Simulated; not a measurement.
# How the magnetic order of EuNbO₃ melts

EuNbO₃ (space group Pm3̄m, No. 221); a = 4.028 Å. Classical Heisenberg spins (512 of them), simulated by Monte Carlo with exchange couplings computed with PBEsol with a Hubbard term (U − J = 6.0 eV on Eu, a chosen value on which the result depends).

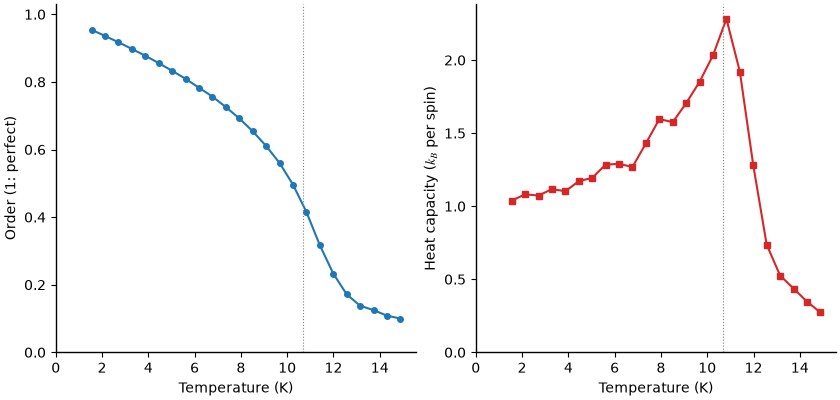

The heat capacity peaks near 10.7 K, where the ferromagnetic order breaks down. Mean-field theory with the same couplings puts the transition at 13.8 K, about 30 % higher, because it leaves out the fluctuations of neighbouring spins. Couplings and temperature belong to the order that was computed; the real material may order differently. Above the peak a little order remains because the simulated piece of crystal is finite, and the scatter of the points is statistical. Towards low temperature the heat capacity tends to one k_B per spin, not to zero: the spins are classical vectors.

The run (SCF, exchange couplings and bands, from a saved state, PBEsol+U, spin-polarised, EuNbO3, 5 atoms, k-mesh 8×8×8, cutoff 420 eV) took 62 s on 4 threads of Arm Neoverse V2, shared host. The earlier runs whose files it reads are not counted.
